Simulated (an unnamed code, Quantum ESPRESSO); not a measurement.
# BP (F-43m): from the cell to the phonon bands, part 4 of 5

Aim: the phonon dispersion of BP (F-43m), checked by a second program.

Quantum ESPRESSO 7.5; DFT LDA, scalar-relativistic, plane waves, PseudoDojo norm-conserving pseudopotentials.

So far. Step 9 (Zone-centre analysis): The rule moves no optical mode by more than 0.1 cm⁻¹. Step 12 (The LO-TO splitting (1 0 0)): The field moves one mode, from 821 to 829 cm⁻¹; the others stay.

### 14. A second program

A second program on the same cell, potentials, cutoff and meshes tests the implementation of the phonon response, not its convergence. Its field response is summed in its own way. Its k mesh is centred on Γ.

This step: DFT LDA, scalar-relativistic, plane waves, PseudoDojo norm-conserving pseudopotentials (unnamed code).

Contents of input.yaml:

```yaml
crystal:
  lattice:
    - [-2.243406875, 0.0, 2.243406875]
    - [0.0, 2.243406875, 2.243406875]
    - [-2.243406875, 2.243406875, 0.0]
  atoms:
    - { symbol: B, position: [0.0, 0.0, 0.0] }
    - { symbol: P, position: [0.25, 0.25, 0.25] }
kpoints:
  mp_grid: { grid: [12, 12, 12] }
hamiltonian:
  xc: lda
  pseudopotentials: { kind: nc, accuracy: standard }
scf:
  occupations: { method: fixed }
output:
  eigenvalues: true
basis:
  ecutwfc: 1034.033
phonons:
  method: dfpt
  dielectric: true
  rigid_motions: translations
  qmesh: [4, 4, 4]
  temperatures: { t_max: 1000, t_step: 50 }
  qpath:
    path:
      - [[0.0, 0.0, 0.0], [0.0, 0.5, 0.5], [0.0, 0.625, 0.375]]
      - [[-0.375, 0.375, 0.0], [0.0, 0.0, 0.0], [0.0, 0.5, 0.0], [-0.25, 0.5, 0.25], [0.0, 0.5, 0.5]]
    npoints: 12
```

Started as:

```console
$ dft run input.yaml --threads 8 --pin off --max-ram 16384MiB --backend cpu --events-out ev --progress --plain --runs-dir out
```

The log of the run:

```text
Warning: phonons: the dynamical matrix that this run interpolates holds no multipole term above the dipole-dipole one, and a site of this crystal is no centre of inversion, so its interpolated transverse optical and acoustic branches and sound speeds can stay off near Gamma, and the density of states and the thermodynamics with them. What a run solves at a wave vector of phonons.qpoints, Gamma apart, where the deck admits one, is free of this, and under fd what a larger phonons.supercell samples
Engine: dft, x86_64-unknown-linux-gnu
Pseudopotentials: kind: nc
Pseudopotential: B, nc, valence charge 3, recommended cutoff 1034.032677 eV (normal), B.nc.paw (PseudoDojo's, or run here from an input of PseudoDojo's; its table is named by hamiltonian.pseudopotentials.accuracy)
Pseudopotential: P, nc, valence charge 5, recommended cutoff 653.07327 eV (normal), P.nc.paw (PseudoDojo's, or run here from an input of PseudoDojo's; its table is named by hamiltonian.pseudopotentials.accuracy)
Functional definition: SPW92
  exchange = slater_x
  correlation = pw_c
Crystal: 2 atoms, lattice volume = 22.582 Å³
Basis set: ecut = 1034.033 eV, 1687 PW (Γ), exchange–correlation on 72×72×72 points (8 copies of the dense FFT grid, shifted against one another)
Bands: 8, of which v1, the nominal top of the filled ones, is band 4 counted from 1 (3 counted from 0)
Symmetry: 24 space group operations
k-points: 280 of 1728 (irreducible under 4 space group operations, time reversal used)
Non-local potential: B, projectors of the file, l = 0: 2, l = 1: 2
Non-local potential: P, projectors of the file, l = 0: 2, l = 1: 2, l = 2: 2
Initial density: superposition of atomic densities (chi_scale 0.1, normalization cell, long waves kept (reshape's long-wave potential 0.00 eV rms))
Initial wavefunctions: pseudopotential atomic-orbital guess
Functional: x = slater, c = lda
SCF iter   1: F=—  HF=-271.536871 eV  |F-HF|=—  |Δ(HF+E_count)|=         —  Δρ=1.00e-1  dr2=2.55e0  ethr=3.10e-3  ⟨swp⟩=4.2  Hψ=16204  notcnv=0  defer=485
preconditioner: auto → none  [insulator: Δε(μ)=2.045 eV  Ē_g=13.160 eV  n_scr=0 (ndim 8)  ℏωp=22.1 eV  f_vac=0.000  ε∞_Penn≈3.8]
SCF iter   2: F=—  HF=-270.695804 eV  |F-HF|=—  |Δ(HF+E_count)|=   8.41e-1  Δρ=3.09e-2  dr2=1.61e-1  ethr=3.10e-3  ⟨swp⟩=3.1  Hψ=6734  notcnv=0  defer=490
SCF iter   3: F=—  HF=-270.649643 eV  |F-HF|=—  |Δ(HF+E_count)|=   4.62e-2  Δρ=1.19e-2  dr2=1.92e-2  ethr=2.01e-3  ⟨swp⟩=3.0  Hψ=3926  notcnv=0  defer=535
SCF iter   4: F=—  HF=-270.644843 eV  |F-HF|=—  |Δ(HF+E_count)|=   4.80e-3  Δρ=1.54e-3  dr2=2.35e-4  ethr=2.40e-4  ⟨swp⟩=3.0  Hψ=3710  notcnv=0  defer=541
SCF iter   5: F=—  HF=-270.644823 eV  |F-HF|=—  |Δ(HF+E_count)|=   2.02e-5  Δρ=7.70e-5  dr2=8.05e-7  ethr=2.94e-6  ⟨swp⟩=1.8  Hψ=2607  notcnv=0  defer=541
SCF iter   6: F=—  HF=-270.644823 eV  |F-HF|=—  |Δ(HF+E_count)|=   2.83e-7  Δρ=9.89e-6  dr2=9.61e-9  ethr=1.01e-8  ⟨swp⟩=2.7  Hψ=3281  notcnv=0  defer=268
SCF iter   7: F=—  HF=-270.644823 eV  |F-HF|=—  |Δ(HF+E_count)|=  7.03e-10  Δρ=9.10e-7  dr2=2.41e-10  ethr=1.20e-10  ⟨swp⟩=2.5  Hψ=3369  notcnv=0  defer=268
SCF iter   8: F=-270.644823 eV  HF=-270.644823 eV  |F-HF|=1.19e-12  |Δ(HF+E_count)|=  9.87e-11  Δρ=9.48e-8  dr2=2.14e-12  ethr=1.25e-12  ⟨swp⟩=8.9  Hψ=16821  notcnv=0
SCF 1 converged in 8 iterations: F = -270.644823 eV  dr2 = 2.14e-12
NSCF: frozen V_eff on 2 k-points
DFPT response loops at Γ: preconditioner auto → none (the input reference at scf.mixing.eps_inf says where Resta's filter doesn't serve); β = 0.50; Broyden in place of MSR1
── the response to a field inside a basis, on 12×12×12 k-points: an SCF that follows is theirs, and a resumed run solves both again ──
Bands: 5, of which v1, the nominal top of the filled ones, is band 4 counted from 1 (3 counted from 0)
k-points: 182 of 1728 (irreducible under 6 space group operations, time reversal used)
Initial density: handed on by an earlier stage of this run
Initial wavefunctions: pseudopotential atomic-orbital guess (no wavefunctions were taken with the density)
Eigensolver: Dense (182 Hₖ)
SCF iter   1: F=—  HF=-270.644437 eV  |F-HF|=—  |Δ(HF+E_count)|=         —  Δρ=5.67e-5  dr2=1.22e-7  ethr=1.00e-1
preconditioner: auto → none  [insulator: Δε(μ)=1.327 eV  Ē_g=9.973 eV  n_scr=0 (ndim 8)  ℏωp=22.1 eV  f_vac=0.000  ε∞_Penn≈5.9]
SCF iter   2: F=-270.644437 eV  HF=-270.644437 eV  |F-HF|=3.30e-8  |Δ(HF+E_count)|=   9.74e-8  Δρ=2.84e-5  dr2=3.03e-8  ethr=1.53e-9
SCF 1 converged in 2 iterations: F = -270.644437 eV  dr2 = 3.03e-8
DFPT response loops at Γ: mixed as the last ones told, above
NSCF: frozen V_eff on 72 k-points
NSCF: frozen V_eff on 1872 k-points
DFPT response loops at q = (0, 0, 0.25) (fractional): mixed as the last ones told, above
NSCF: frozen V_eff on 952 k-points
DFPT response loops at q = (0, 0, -0.5) (fractional): preconditioner auto → Resta (q_TF=auto, 2.295 Å⁻¹)  ε∞=7.2 (no band partly filled); β = 1.00, the filter's whole step (`scf.mixing.beta` (0.50) is not read by the response loops at its default; to damp them type it under 1.00, their step now; it binds the ground state too); Broyden in place of MSR1
NSCF: frozen V_eff on 1020 k-points
DFPT response loops at q = (0, 0.25, 0.25) (fractional): preconditioner auto → none (the input reference at scf.mixing.eps_inf says where Resta's filter doesn't serve); β = 0.50; Broyden in place of MSR1
NSCF: frozen V_eff on 3456 k-points
DFPT response loops at q = (0, 0.25, -0.5) (fractional): mixed as the last ones told, above
NSCF: frozen V_eff on 1872 k-points
DFPT response loops at q = (0, 0.25, -0.25) (fractional): mixed as the last ones told, above
NSCF: frozen V_eff on 560 k-points
DFPT response loops at q = (0, -0.5, -0.5) (fractional): preconditioner auto → Resta (q_TF=auto, 2.295 Å⁻¹)  ε∞=7.2 (no band partly filled); β = 1.00, the filter's whole step (`scf.mixing.beta` (0.50) is not read by the response loops at its default; to damp them type it under 1.00, their step now; it binds the ground state too); Broyden in place of MSR1
NSCF: frozen V_eff on 1020 k-points
DFPT response loops at q = (0.25, -0.5, -0.25) (fractional): preconditioner auto → none (the input reference at scf.mixing.eps_inf says where Resta's filter doesn't serve); β = 0.50; Broyden in place of MSR1
SCF converged after 8 iterations
Free energy (F): -270.644823 eV
Harris-Foulkes:  -270.644823 eV  (|F-HF|=1.19e-12)
Internal energy: -270.644823 eV  (E = F + TS)
E sigma→0 (E₀):  -270.644823 eV
Fermi energy:    9.486102 eV
--- Per-component energies (eV) ---
  E_band       = 23.145738
  E_kinetic    = 128.769749
  E_local      = -65.594880  (includes V_loc(G=0)·N_el)
  E_nonlocal   = 29.226367
  E_hartree    = 16.682510
  E_xc         = -90.980121
  E_vxc        = -102.620508  (∫ρ·V_xc dr)
  E_ewald      = -288.748448
  E_smearing   = -0.000000  (= −TS)
  E_closure    = 0.000000  (closes the sum)
  Σ components = -270.644823   (vs F -270.644823, Δ=0.00e0)
--- Band table (eV; the first three rows and the last of 280) ---
  k-point 0: bands = ["-6.2144", "9.4861", "9.4861", "9.4861", "12.9285", "12.9285", "12.9285", "17.3493"]
  k-point 1: bands = ["-6.0858", "8.5175", "9.2675", "9.2675", "13.2301", "13.2301", "13.2920", "17.6876"]
  k-point 2: bands = ["-5.7030", "6.6138", "8.8073", "8.8073", "13.6021", "13.8473", "13.8473", "18.5005"]
  k-point 279: bands = ["-1.2100", "0.8271", "5.2610", "5.2610", "10.7446", "11.0232", "21.7394", "21.7394"]
--- Phonons (Γ-DFPT): 2 representative perturbations + reference, on 280 of 1728 k-points (Σ response iterations 6) ---
  k mesh reduced under 4 symmetry operations, with k and −k counted as one. Each operation leaves every solved perturbation unchanged. A smaller set is not considered because the run solves the response to a homogeneous field
  ASR residual: 6.035e-5 → 0.000e0 eV/Å²; symmetrization residual: 1.030e-6 eV/Å²
  ASR residual per site (eV/Å²): 6.03e-5 3.57e-5
  Γ frequencies (cm⁻¹): 0.00 0.00 0.00 821.35 821.35 821.35
  ε∞ (high-frequency dielectric tensor):
        9.137202     0.000000     0.000000
        0.000000     9.137202     0.000000
        0.000000     0.000000     9.137202
  ε⁰ (static dielectric tensor: ions relaxed, cell fixed):
        9.304278     0.000000     0.000000
        0.000000     9.304278     0.000000
        0.000000     0.000000     9.304278
  ε⁰ − ε∞ (ionic part):
        0.167076    -0.000000    -0.000000
       -0.000000     0.167076     0.000000
       -0.000000     0.000000     0.167076
  softest optical mode at Γ: 821.35 cm⁻¹; the repairs (sum rule, projections) moved no ω² at Γ by more than (1.29 cm⁻¹)²
  Born effective charges Z* (e; rows j = field, columns β = displacement):
    site 0:
        -0.64381   -0.00000    0.00000
         0.00000   -0.64381    0.00000
         0.00000    0.00000   -0.64381
    site 1:
         0.64381    0.00000   -0.00000
        -0.00000    0.64381   -0.00000
        -0.00000   -0.00000    0.64381
  Z* charge neutrality: 1.052e-5 e pre-enforcement
  solved inside a basis spanned on kpoints, on 12×12×12 k-points, its susceptibility summed on 16×16×16: ε∞ is read to err by 2.6e-2, Z* by 5.3e-3 e (field_mesh: kpoints solves on kpoints); Z* is corrected for what the basis lacks
  optical modes at Γ without the LO–TO term, one row a degenerate level:
      ω (cm⁻¹)  modes    IR ((D/Å)²/amu)
        821.35      3             3.5801
  optical modes at Γ + LO–TO along q̂ = [1.0000, 0.0000, 0.0000]:
      ω (cm⁻¹)  modes    IR ((D/Å)²/amu)
        821.35      2             2.3867
        828.83      1             1.1934
  optical modes at Γ + LO–TO along q̂ = [0.0000, 1.0000, 0.0000]:
      ω (cm⁻¹)  modes    IR ((D/Å)²/amu)
        821.35      2             2.3867
        828.83      1             1.1934
  optical modes at Γ + LO–TO along q̂ = [0.0000, 0.0000, 1.0000]:
      ω (cm⁻¹)  modes    IR ((D/Å)²/amu)
        821.35      2             2.3867
        828.83      1             1.1934
--- Phonons (arbitrary-q DFPT): 8 irreducible q on the 4×4×4 mesh ---
  q = [0.0000, 0.0000, 0.0000] (star 1, of the zone-centre solve; hermiticity 1.04e-7, symmetrization 5.55e-16): 0.00 0.00 0.00 821.35 821.35 821.35
  q = [0.0000, 0.0000, 0.2500] (star 8, 2 solved perturbations on 936 of 1728 k-point pairs; hermiticity 7.30e-8, symmetrization 2.26e-15): 179.01 179.01 352.31 795.14 795.14 810.73
  q = [0.0000, 0.0000, -0.5000] (star 4, 2 solved perturbations on 476 of 1728 k-point pairs; hermiticity 3.99e-8, symmetrization 1.86e-15): 223.78 223.78 518.09 776.02 782.90 782.90
  q = [0.0000, 0.2500, 0.2500] (star 6, 4 solved perturbations in 1608 linear systems a pass and spin channel, the states on 510 of 1728 k-point pairs; hermiticity 4.69e-8, symmetrization 1.04e-14): 241.20 241.20 368.19 766.06 766.06 823.74
  q = [0.0000, 0.2500, -0.5000] (star 24, 4 solved perturbations in 5328 linear systems a pass and spin channel, the states on 1728 of 1728 k-point pairs; hermiticity 3.99e-8, symmetrization 4.81e-15): 284.76 367.81 465.38 718.55 747.17 805.80
  q = [0.0000, 0.2500, -0.2500] (star 12, 4 solved perturbations in 2892 linear systems a pass and spin channel, the states on 936 of 1728 k-point pairs; hermiticity 5.08e-8, symmetrization 5.17e-15): 263.01 358.15 418.89 730.35 758.74 807.80
  q = [0.0000, -0.5000, -0.5000] (star 3, 4 solved perturbations in 886 linear systems a pass and spin channel, the states on 280 of 1728 k-point pairs; hermiticity 4.13e-8, symmetrization 2.35e-15): 312.96 312.96 536.88 729.94 729.94 804.39
  q = [0.2500, -0.5000, -0.2500] (star 6, 4 solved perturbations in 1544 linear systems a pass and spin channel, the states on 510 of 1728 k-point pairs; hermiticity 3.66e-8, symmetrization 3.11e-15): 370.59 417.68 444.41 683.96 729.96 802.34
  sum rule: each row above includes the acoustic sum rule's correction from the zone centre's row sums; it moved no ω² by more than (1.23 cm⁻¹)²
  mesh force constants: q→R imaginary residual 1.36e-18; ASR residual 6.035e-5 → 0.000e0 eV/Å²; symmetrization residual 1.421e-14 eV/Å²
  interpolated dispersion: 75 rows × 6 modes
  density of states and harmonic sums: on the 24×24×24 q-mesh, interpolated from the force constants of a 4×4×4 supercell (with the dipole–dipole term)
  largest difference from the sums on the solved wave vectors: F 7.50e-3 eV, S 1.15e-5 and C_V 4.02e-6 eV/K
  zero-point energy: 0.205822 eV/cell   skipped modes (ω ≤ 0): 3   left out of the sums: 3.62e-5 of the cell's modes: C_V's classical limit lies that fraction below 3 k_B per atom; for a crystal, a wire or a layer, F and S can be off by more, and a phonons.interpolated_qmesh denser along its periods is the remedy for the sampling
```

It took 93 s on 8 threads of Intel Xeon at 2.70GHz, shared host; peak memory 2.5 GiB; 10 min of CPU time.

Numbers from this step:

```
sum-rule residual before enforcement             : 6.03e-5 eV/Å²
miss of the charge sum rule                      : 1.05e-5 e
estimated error of the dielectric tensor         : 0.02616
estimated error of the Born charges              : 0.005329 e
mean frequency                                   : 553.4 cm⁻¹
Debye temperature (second moment)                : 1110 K
logarithmic mean frequency                       : 498.4 cm⁻¹
mean high-frequency dielectric constant          : 9.137
largest Born charge in size (third of the trace) : 0.6438 e
mean static dielectric constant                  : 9.304
zero-point energy per atom                       : 102.9 meV
heat capacity at 300 K                           : 14.46 J/(mol atoms K)
vibrational entropy at 300 K                     : 9.861 J/(mol atoms K)
```

Transverse modes. Lines of the infrared spectrum (strongest = 100):

| position (cm⁻¹) | label | IR intensity ((D/Å)²/amu), degenerate modes summed, relative |
| --- | --- | --- |
| 821 | T2 | 100 |

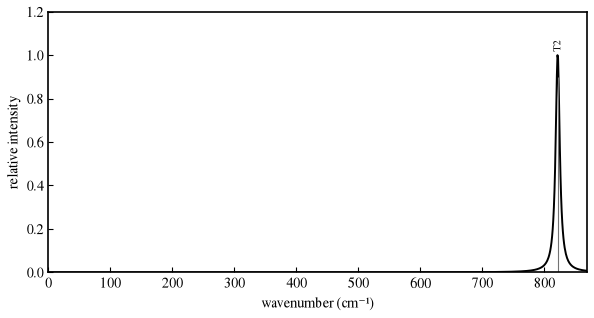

The infrared spectrum, broadened with Lorentzians of width 8 cm⁻¹; bars mark the lines.

### 15. The two compared: QE PseudoDojo and the unnamed code, PseudoDojo

Worked out from the results:

```yaml
root_mean_square_difference: 0 cm⁻¹
largest_difference: 0.01 cm⁻¹
root_mean_square_difference_on_the_path: 0 cm⁻¹
largest_difference_on_the_path: 0.1 cm⁻¹
```

The two runs side by side. Further quantities:

| quantity | QE PseudoDojo | unnamed code, PseudoDojo |
| --- | --- | --- |
| mean ε∞ | 9.159 | 9.137 |
| largest Born charge in size (e; the first before, the second after the charge sum rule) | 0.646 | 0.644 |

The interpolated bands of the two lie on top of each other.

At the solved wavevectors the largest difference (acoustic modes at Γ apart) is 0.001 % of the highest mode.

(Part 4 of 5 ends here.)

[Host names and launcher messages were left out of these logs when they were recorded.]

[Logs are printed without paths, hosts, clocks, repeated set-up lines and the standing remarks that a program may print on its own settings, such as how far it seeks lower states.]

[Hosts, paths, dates, database ids (printed as entryN), source tags and the programs' standing remarks are cut or masked in the printed files.]
